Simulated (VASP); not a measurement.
# TlBi2: the relaxed cell at several levels, part 2 of 3

Aim: relax TlBi2 with several functionals and dispersion schemes, and compare the cells. LASPH is on for some levels and off for others; the table marks which. The start is a computed cell from the Materials Project.

VASP 6.6.1, plane waves and PAW; the level of theory is named at each step.

Still holding for the runs below: This run has no spin polarisation. Its electron count is odd, so without a moment it is a metal by construction. The k-mesh is coarse for a metal.

So far. Step 2 (Relaxation with LDA): It ends with forces that vanish by symmetry and a pressure of -0.03 GPa. The conventional cell has a = 5.624 and c = 3.256 Å.

### 3. Relaxation with PBEsol

This step: PBEsol; plane waves and PAW (Tl_d, Bi_d) (VASP 6.6.1).

PBEsol restores the gradient expansion of exchange and is tuned for the cells of solids.

The input, INCAR:

```
SYSTEM = TlBi2
PREC = Accurate
ENCUT = 520
EDIFF = 1E-06
NELM = 100
ISMEAR = -1
SIGMA = 0.05
LREAL = .FALSE.
ALGO = Normal
GGA = PS
NBANDS = 27
LORBIT = 11
LWAVE = .FALSE.
LCHARG = .FALSE.
KPAR = 4
IBRION = 2
NSW = 60
ISIF = 3
EDIFFG = -0.01
```

The input, POSCAR:

```
TlBi2
1.0
    5.7086645028      0.0000000000      0.0000000000
   -2.8543322514      4.9438484811      0.0000000000
    0.0000000000      0.0000000000      3.3937555800
Tl Bi
1 2
Direct
    0.0000000000      0.0000000000      0.0000000000
    0.6666666700      0.3333333300      0.5000000000
    0.3333333300      0.6666666700      0.5000000000
```

The input, KPOINTS:

```
Automatic mesh
0
Gamma
5 5 7
0 0 0
```

Potentials, in the order of the species: Tl_d and Bi_d (PBE family, release 64).

The run is started by

```
mpirun -np 4 vasp_std
```

Output:

```text
[banner, memory and clock lines left out]
running    4 mpi-ranks, on    1 nodes
 distrk:  each k-point on    1 cores,    4 groups
 distr:  one band on    1 cores,    1 groups

 POSCAR found type information on POSCAR TlBi
 POSCAR found :  2 types and       3 ions
 [... a notice as in an earlier step ...]

 LDA part: xc-table for (Slater+PW92), standard interpolation
 POSCAR, INCAR and KPOINTS ok, starting setup
 FFT: planning ... GRIDC
 FFT: planning ... GRID_SOFT
 FFT: planning ... GRID
 WAVECAR not read
 entering main loop
       N       E                     dE             d eps       ncg     rms          rms(c)
DAV:   1     0.417198631183E+03    0.41720E+03   -0.22502E+04  1080   0.178E+03
DAV:   2     0.245949867466E+02   -0.39260E+03   -0.38596E+03  1088   0.477E+02
DAV:   3    -0.100344050132E+02   -0.34629E+02   -0.34047E+02  1246   0.155E+02
DAV:   4    -0.113303680837E+02   -0.12960E+01   -0.12718E+01  1206   0.298E+01
DAV:   5    -0.113928683212E+02   -0.62500E-01   -0.62495E-01  1449   0.635E+00    0.204E+00
DAV:   6    -0.113618008401E+02    0.31067E-01   -0.76916E-02  1211   0.248E+00    0.141E+00
DAV:   7    -0.113553624553E+02    0.64384E-02   -0.34229E-02  1197   0.171E+00    0.485E-01
DAV:   8    -0.113550365243E+02    0.32593E-03   -0.29144E-03  1208   0.474E-01    0.325E-02
DAV:   9    -0.113550412180E+02   -0.46937E-05   -0.13601E-04  1426   0.758E-02    0.141E-02
DAV:  10    -0.113550423633E+02   -0.11453E-05   -0.19366E-05  1288   0.491E-02    0.315E-03
DAV:  11    -0.113550419506E+02    0.41279E-06   -0.12477E-06   599   0.125E-02
   1 F= -.11355042E+02 E0= -.11347238E+02  d E =-.113550E+02
 curvature:   0.00 expect dE= 0.000E+00 dE for cont linesearch  0.000E+00
 trial: gam= 0.00000 g(F)=  0.205E-42 g(S)=  0.837E-01 ort = 0.000E+00 (trialstep = 0.100E+01)
 search vector abs. value=  0.837E-01
 bond charge predicted
       N       E                     dE             d eps       ncg     rms          rms(c)
DAV:   1    -0.132421926136E+02   -0.18872E+01   -0.46607E+01  1219   0.757E+01    0.720E+00
DAV:   2    -0.116578380792E+02    0.15844E+01   -0.36501E+00  1212   0.216E+01    0.278E+00
DAV:   3    -0.113912570757E+02    0.26658E+00   -0.10568E+00  1324   0.117E+01    0.104E+00
DAV:   4    -0.113904259768E+02    0.83110E-03   -0.59218E-02  1172   0.150E+00    0.295E-01
DAV:   5    -0.113914760166E+02   -0.10500E-02   -0.66572E-03  1408   0.657E-01    0.158E-01
DAV:   6    -0.113917501817E+02   -0.27417E-03   -0.52392E-04  1204   0.198E-01    0.195E-02
DAV:   7    -0.113917453586E+02    0.48231E-05   -0.30429E-05  1441   0.567E-02    0.882E-03
DAV:   8    -0.113917439077E+02    0.14509E-05   -0.92396E-06  1207   0.326E-02    0.302E-03
DAV:   9    -0.113917442858E+02   -0.37815E-06   -0.49594E-07   561   0.843E-03
   2 F= -.11391744E+02 E0= -.11384776E+02  d E =-.367023E-01
[...]
3 F= -.11392832E+02 E0= -.11385758E+02  d E =-.377900E-01
[...]
4 F= -.11394627E+02 E0= -.11387706E+02  d E =-.179549E-02
[...]
5 F= -.11394630E+02 E0= -.11387703E+02  d E =-.179780E-02
[...]
6 F= -.11394629E+02 E0= -.11387699E+02  d E =-.179676E-02
 curvature:  -0.48 expect dE=-0.227E-04 dE for cont linesearch -0.470E-06
 ZBRENT: accuracy reached
 trial: gam=-0.02313 g(F)=  0.231E-43 g(S)=  0.476E-04 ort = 0.621E-04 (trialstep = 0.961E+00)
 search vector abs. value=  0.468E-04
 bond charge predicted
       N       E                     dE             d eps       ncg     rms          rms(c)
DAV:   1    -0.113956409545E+02   -0.10124E-02   -0.26105E-02  1170   0.194E+00    0.167E-01
DAV:   2    -0.113948020052E+02    0.83895E-03   -0.17429E-03  1156   0.492E-01    0.654E-02
DAV:   3    -0.113946502290E+02    0.15178E-03   -0.61616E-04  1237   0.284E-01    0.271E-02
DAV:   4    -0.113946469302E+02    0.32988E-05   -0.40248E-05  1150   0.388E-02    0.389E-03
DAV:   5    -0.113946466284E+02    0.30179E-06   -0.88423E-06  1191   0.287E-02
   7 F= -.11394647E+02 E0= -.11387701E+02  d E =-.178765E-04
 trial-energy change:   -0.000018  1 .order   -0.000018   -0.000044    0.000009
 step:   0.7994(harm=  0.7994)  dis= 0.00000  next Energy=   -11.394647 (dE=-0.184E-04)
 reached required accuracy - stopping structural energy minimisation
```

It took 57 s on 4 MPI ranks of AMD EPYC 7R43, shared host; peak memory 0.86 GiB; 3.7 min of CPU time.

OUTCAR, selected parts (step 3):

```text
The static configuration has the point symmetry D_6h.

 Found     20 irreducible k-points:

   NELECT =      43.0000    total number of electrons

 E-fermi :   7.1039

 k-point     1 :       0.0000    0.0000    0.0000
  band No.  band energies     occupation
    ...
     18       1.1487      2.00000
     19       3.9567      2.00000
     20       3.9567      2.00000
     21       5.2117      2.00000
     22       5.2117      2.00000
     23      10.0032      0.00000
     24      13.2485      0.00000
     25      13.8934      0.00000
     26      13.8934      0.00000
     27      14.3548      0.00000

 k-point     2 :       0.2000    0.0000    0.0000
  band No.  band energies     occupation
    ...
     18       0.6470      2.00000
     19       3.2610      2.00000
     20       4.1071      2.00000
     21       6.3821      2.00000
     22       6.9369      1.93156
     23      10.2542      0.00000
     24      11.6449      0.00000
     25      12.8707      0.00000
     26      13.0143      0.00000
     27      14.5230      0.00000

  Total        0.0024393      0.0024393     -0.0162333      0.0000000      0.0000000     -0.0000000
  in kB        0.0427135      0.0427135     -0.2842522      0.0000000      0.0000000     -0.0000000
  external PRESSURE =      -0.0662751 kB  Pullay stress =       0.0000000 kB

  energy-cutoff  :      520.00
  volume of cell :       91.50
      direct lattice vectors                 reciprocal lattice vectors
     5.669719717 -0.000000000 -0.000000000     0.176375562  0.101830478 -0.000000000
    -2.834859858  4.910121307  0.000000000     0.000000000  0.203660956 -0.000000000
     0.000000000 -0.000000000  3.286695203     0.000000000 -0.000000000  0.304256993

 POSITION                                       TOTAL-FORCE (eV/Angst)
 -----------------------------------------------------------------------------------
      0.00000      0.00000      0.00000        -0.000000     -0.000000     -0.000000
      2.83486      1.63671      1.64335         0.000000      0.000000     -0.000000
     -0.00000      3.27341      1.64335        -0.000000     -0.000000      0.000000
 -----------------------------------------------------------------------------------
    total drift:                                0.000000     -0.000000     -0.000000

  FREE ENERGIE OF THE ION-ELECTRON SYSTEM (eV)
  ---------------------------------------------------
  free  energy   TOTEN  =       -11.3946466284 eV

  energy  without entropy=      -11.3807558538  energy(sigma->0) =      -11.38770124

 total charge
# of ion       s       p       d       tot
------------------------------------------
    1        1.213   0.338   9.644  11.195
    2        1.541   1.308   9.916  12.764
    3        1.541   1.308   9.916  12.764
--------------------------------------------------
tot          4.294   2.953  29.476  36.724

[... 8 parts as in an earlier step ...]

[... 5 further parts left out ...]
```

CONTCAR:

```
TlBi2
   1.00000000000000
     5.6697197166518727   -0.0000000000000000   -0.0000000000000000
    -2.8348598583259363    4.9101213069509209    0.0000000000000000
     0.0000000000000000   -0.0000000000000000    3.2866952029275769
  Tl              Bi
     1     2
Direct
     0.0000000000000000    0.0000000000000000    0.0000000000000000
     0.6666666699999979    0.3333333300000021    0.5000000000000000
     0.3333333300000021    0.6666666699999979    0.5000000000000000
```

The PAW data sets were made with PBE, which is usual practice but a small mismatch for other functionals.

Step by step:

```csv
step,energy less that of the first step (eV),largest force (eV/Å),pressure (GPa),volume (Å³)
1,0.0000,0.0000,-1.99,95.78
2,-0.0367,0.0000,0.64,90.37
3,-0.0378,0.0000,0.20,91.11
4,-0.0396,0.0000,0.05,91.39
5,-0.0396,0.0000,0.05,91.38
6,-0.0396,0.0000,0.05,91.37
7,-0.0396,0.0000,-0.01,91.50
```

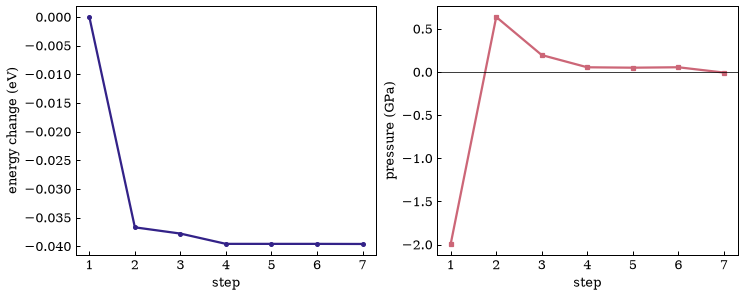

Energy and pressure along the relaxation.

```csv
"conventional cell, symmetrised",before,after,change
a (Å),5.709,5.670,-0.7 %
b (Å),5.709,5.670,-0.7 %
c (Å),3.394,3.287,-3.2 %
volume (Å³/atom),31.93,30.50,-4.5 %
```

The relaxed structure:

```xyz
3
Lattice="5.6697 0.0000 0.0000 -2.8349 4.9101 0.0000 0.0000 0.0000 3.2867" Properties=species:S:1:pos:R:3 pbc="T T T"
Tl    0.0000    0.0000    0.0000
Bi    2.8349    1.6367    1.6433
Bi    0.0000    3.2734    1.6433
```

This step gave:

* free energy (TOTEN): -11.39 eV
* energy at zero smearing: -11.39 eV
* Fermi energy: 7.104 eV
* pressure: -0.006628 GPa
* SCF cycles over all ionic steps: 47

It ends at 30.50 Å³/atom, -4.5 % from the start, with -0.01 GPa left. The conventional cell has a = 5.670 and c = 3.287 Å.

### 4. Relaxation with r2SCAN

This step: r2SCAN; plane waves and PAW (Tl_d, Bi_d) (VASP 6.6.1).

r2SCAN adds the kinetic-energy density, costs more than a GGA and is run with LASPH.

Edit INCAR of step 3 so:

```diff
@@ -9,3 +9,4 @@
 ALGO = Normal
-GGA = PS
+METAGGA = R2SCAN
+LASPH = .TRUE.
 NBANDS = 27
```

POSCAR is that of step 3.

KPOINTS is that of step 3.

The run is started by

```
mpirun -np 4 vasp_std
```

Output:

```text
[banner, memory and clock lines left out]
running    4 mpi-ranks, on    1 nodes
[...]
[... a notice as in an earlier step ...]

 LDA part: xc-table for (None), standard interpolation
 POSCAR, INCAR and KPOINTS ok, starting setup
[...]
entering main loop
       N       E                     dE             d eps       ncg     rms          rms(c)
DAV:   1     0.261736746651E+03    0.26174E+03   -0.23022E+04  1080   0.182E+03
DAV:   2    -0.143435274482E+03   -0.40517E+03   -0.39844E+03  1091   0.489E+02
DAV:   3    -0.179366632101E+03   -0.35931E+02   -0.35373E+02  1254   0.160E+02
DAV:   4    -0.180752110173E+03   -0.13855E+01   -0.13551E+01  1267   0.311E+01
[...]
DAV:  11    -0.170167492823E+03   -0.49804E-04   -0.14642E-04  1405   0.105E-01    0.445E-02
DAV:  12    -0.170167478032E+03    0.14791E-04   -0.68967E-05  1175   0.808E-02    0.624E-03
DAV:  13    -0.170167478703E+03   -0.67097E-06   -0.54050E-06  1103   0.212E-02
   1 F= -.17016748E+03 E0= -.17015884E+03  d E =-.170167E+03
[... from here on, the cycles between the ionic steps are left out ...]
   2 F= -.17018089E+03 E0= -.17017269E+03  d E =-.134099E-01
   3 F= -.17018138E+03 E0= -.17017330E+03  d E =-.138998E-01
   4 F= -.17018138E+03 E0= -.17017332E+03  d E =-.138994E-01
   5 F= -.17018142E+03 E0= -.17017344E+03  d E =-.466759E-04
 trial-energy change:   -0.000047  1 .order   -0.000060   -0.000150    0.000031
 step:   0.7834(harm=  0.8678)  dis= 0.00000  next Energy=  -170.181429 (dE=-0.508E-04)
 reached required accuracy - stopping structural energy minimisation
```

It took 3.1 min on 4 MPI ranks; peak memory 0.89 GiB; 12 min of CPU time.

From OUTCAR (step 4):

```text
  Total       -0.0006292     -0.0006292      0.0296231      0.0000000     -0.0000000      0.0000000
  in kB       -0.0105420     -0.0105420      0.4963287      0.0000000     -0.0000000      0.0000000
  external PRESSURE =       0.1584149 kB  Pullay stress =       0.0000000 kB

 POSITION                                       TOTAL-FORCE (eV/Angst)
 -----------------------------------------------------------------------------------
      0.00000     -0.00000     -0.00000        -0.000000     -0.000000      0.000000
      2.87966      1.66257      1.66444        -0.000000     -0.000000      0.000000
     -0.00000      3.32515      1.66444         0.000000      0.000000     -0.000000
 -----------------------------------------------------------------------------------
    total drift:                                0.000000     -0.000000     -0.000000

  FREE ENERGIE OF THE ION-ELECTRON SYSTEM (eV)
  ---------------------------------------------------
  free  energy   TOTEN  =      -170.1814248013 eV

  energy  without entropy=     -170.1654464273  energy(sigma->0) =     -170.17343561

[... 2 parts as in an earlier step ...]

[... 2 further parts left out ...]
[key lines of the parts left out:]
E-fermi :   6.7699
```

Relaxation path:

```csv
step,energy less that of the first step (eV),largest force (eV/Å),pressure (GPa),volume (Å³)
1,0.0000,0.0000,0.04,95.78
2,-0.0134,0.0000,-0.08,95.87
3,-0.0139,0.0000,-0.08,95.89
4,-0.0139,0.0000,-0.09,95.89
5,-0.0139,0.0000,0.02,95.63
```

```csv
"conventional cell, symmetrised",before,after,change
a (Å),5.709,5.759,+0.9 %
b (Å),5.709,5.759,+0.9 %
c (Å),3.394,3.329,-1.9 %
volume (Å³/atom),31.93,31.88,-0.2 %
```

The relaxed structure:

```
Tl Bi
1.0
     5.75932    0.00000    0.00000
    -2.87966    4.98772    0.00000
     0.00000    0.00000    3.32888
Tl Bi
1 2
Direct
  0.00000 0.00000 0.00000
  0.66667 0.33333 0.50000
  0.33333 0.66667 0.50000
```

It ends at 31.88 Å³/atom, -0.2 % from the start, with 0.02 GPa left. The conventional cell has a = 5.759 and c = 3.329 Å.

### 5. Relaxation with r2SCAN + rVV10

This step: r2SCAN with rVV10; plane waves and PAW (Tl_d, Bi_d) (VASP 6.6.1).

LUSE_VDW switches on a nonlocal correlation term for dispersion.

Edit INCAR of step 4 so:

```diff
@@ -10,2 +10,6 @@
 METAGGA = R2SCAN
+LUSE_VDW = .TRUE.
+IVDW_NL = 2
+BPARAM = 11.95
+CPARAM = 0.0093
 LASPH = .TRUE.
```

POSCAR is that of step 4.

KPOINTS is that of step 4.

The run is started by

```
mpirun -np 4 vasp_std
```

Output:

```text
[banner, memory and clock lines left out]
running    4 mpi-ranks, on    1 nodes
[...]
|                                                                             |
|               ----> ADVICE to this user running VASP <----                  |
|                                                                             |
|     You have switched on vdW-DFT.                                           |
|     This routine was written and supplied by Jiri Klimes. We recommend      |
|     that you carefully read and cite the following publications:            |
|       J. Klimes, D.R. Bowler, A. Michelides                                 |
|          J. Phys.: Cond Matt. 22 022201 (2010)                              |
|       J. Klimes, D.R. Bowler, A. Michelides                                 |
|          Phys. Rev. B. 83, 195131 (2011)                                    |
|     and references therein.                                                 |
|                                                                             |

[...]
DAV:  12    -0.169035582953E+03    0.13518E-04   -0.64753E-05  1178   0.785E-02    0.551E-03
Total rVV10 correction in eV:      1.1311654    47.0465806
Total rVV10 correction in eV:      1.1311654    47.0465806
Total rVV10 correction in eV:      1.1311654    47.0465806
Total rVV10 correction in eV:      1.1311654    47.0465806
DAV:  13    -0.169035583569E+03   -0.61648E-06   -0.45686E-06  1019   0.197E-02
Total rVV10 correction in eV:      1.1311659    47.0465806
Total rVV10 correction in eV:      1.1311659    47.0465806
Total rVV10 correction in eV:      1.1311659    47.0465806
Total rVV10 correction in eV:      1.1311659    47.0465806
Total rVV10 correction in eV:      1.1311657    47.0465806
Total rVV10 correction in eV:      1.1311657    47.0465806
Total rVV10 correction in eV:      1.1311657    47.0465806
Total rVV10 correction in eV:      1.1311657    47.0465806
   1 F= -.16903558E+03 E0= -.16902707E+03  d E =-.169036E+03
[... from here on, the cycles between the ionic steps are left out ...]
   2 F= -.16905457E+03 E0= -.16904708E+03  d E =-.189908E-01
   3 F= -.16905460E+03 E0= -.16904714E+03  d E =-.190187E-01
   4 F= -.16905531E+03 E0= -.16904785E+03  d E =-.706375E-03
   5 F= -.16905534E+03 E0= -.16904788E+03  d E =-.735760E-03
[...]
reached required accuracy - stopping structural energy minimisation
```

The job ended after 6.5 min (4 MPI ranks; peak memory 1.6 GiB).

From OUTCAR (step 5):

```text
  Total       -0.0035201     -0.0035201      0.0147393      0.0000000     -0.0000000     -0.0000000
  in kB       -0.0601142     -0.0601142      0.2517097      0.0000000     -0.0000000     -0.0000000
  external PRESSURE =       0.0438271 kB  Pullay stress =       0.0000000 kB

 POSITION                                       TOTAL-FORCE (eV/Angst)
 -----------------------------------------------------------------------------------
     -0.00000     -0.00000      0.00000        -0.000000     -0.000000      0.000000
      2.86126      1.65195      1.65407        -0.000000      0.000000      0.000000
     -0.00000      3.30389      1.65407         0.000000     -0.000000     -0.000000
 -----------------------------------------------------------------------------------
    total drift:                                0.000000     -0.000000     -0.000000

  FREE ENERGIE OF THE ION-ELECTRON SYSTEM (eV)
  ---------------------------------------------------
  free  energy   TOTEN  =      -169.0553380618 eV

  energy  without entropy=     -169.0404226447  energy(sigma->0) =     -169.04788035

[... 2 parts as in an earlier step ...]

[... 2 further parts left out ...]
[key lines of the parts left out:]
E-fermi :   6.9547
```

The steps of the relaxation:

```csv
step,energy less that of the first step (eV),largest force (eV/Å),pressure (GPa),volume (Å³)
1,0.0000,0.0000,-0.85,95.78
2,-0.0190,0.0000,0.23,93.43
3,-0.0190,0.0000,0.24,93.35
4,-0.0197,0.0000,-0.03,93.91
5,-0.0198,0.0000,0.00,93.82
```

```csv
"conventional cell, symmetrised",before,after,change
a (Å),5.709,5.723,+0.2 %
b (Å),5.709,5.723,+0.2 %
c (Å),3.394,3.308,-2.5 %
volume (Å³/atom),31.93,31.27,-2.0 %
```

The relaxed structure:

```cif
data_structure
_symmetry_space_group_name_H-M 'P 1'
_symmetry_Int_Tables_number 1
_cell_length_a 5.7225
_cell_length_b 5.7225
_cell_length_c 3.3081
_cell_angle_alpha 90.000
_cell_angle_beta 90.000
_cell_angle_gamma 120.000
_cell_volume 93.82
loop_
_atom_site_label
_atom_site_type_symbol
_atom_site_fract_x
_atom_site_fract_y
_atom_site_fract_z
_atom_site_occupancy
Tl1 Tl 0.00000 0.00000 0.00000 1
Bi2 Bi 0.66667 0.33333 0.50000 1
Bi3 Bi 0.33333 0.66667 0.50000 1
```

It ends at 31.27 Å³/atom, -2.0 % from the start, with 0.00 GPa left. The conventional cell has a = 5.723 and c = 3.308 Å. Against plain r2SCAN, the dispersion term moves a by -0.6 % and c by -0.6 %.

(Part 2 of 3 ends here.)

[Lines on the potential files, build, host, timing and source positions are cut from VASP's logs without a mark.]

[Logs are printed without paths, hosts, clocks, repeated set-up lines and the standing remarks that a program may print on its own settings, such as how far it seeks lower states.]

[Hosts, paths, dates, database ids (printed as entryN), source tags and the programs' standing remarks are cut or masked in the printed files.]

[A measured line is paired with the nearest computed mode of its activity, which favours agreement.]

[In band tables of VASP the shares of atoms and orbitals are scaled to a sum of 1 inside the atoms' spheres.]
